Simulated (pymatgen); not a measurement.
# LiFeSiO₄ seen with X-rays and with neutrons

LiFeSiO₄, monoclinic, space group Cc (No. 9); a = 5.197 Å, b = 9.636 Å, c = 8.760 Å and β = 90.1° (computed by DFT). Both patterns were computed from this one structure by kinematic theory, for X-rays of 0.6199 Å and neutrons of 1.594 Å (nuclear scattering alone). The axis d doesn’t depend on the wavelength, so lines of the same planes stand at the same place.

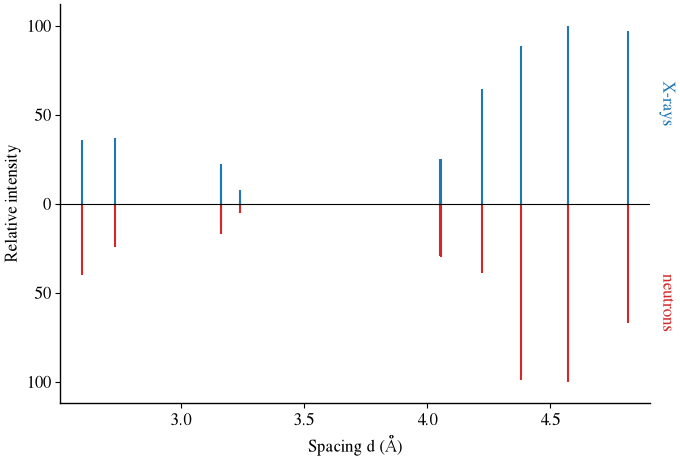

(110), at d = 4.574 Å, is the strongest line with both in the range shown. (020) goes from 97 % with X-rays to 67 % with neutrons. X-rays scatter from electrons, so Fe with 26 of them outweighs Li with 3, and the atoms' scattering falls off towards small d. Neutrons scatter from nuclei, without such a fall-off, and with scattering lengths that have nothing to do with the number of electrons: 9.4 fm for Fe, 4.1 fm for Si, 5.8 fm for O and −1.9 fm for Li. The negative sign of Li means a phase opposite to that of the other nuclei. Both patterns are scaled to their strongest line in the range shown; lines under about 2 % are missing. The structure is taken as given: this run doesn't tell whether it is the form that the compound takes at room conditions.

What the underlying runs cost (pymatgen, LiFeSiO4), all on 1 thread of Arm Neoverse V2, shared host:

| run | wall time |
| --- | --- |
| X-ray powder pattern | 1.3 s |
| neutron powder pattern | 1.5 s |
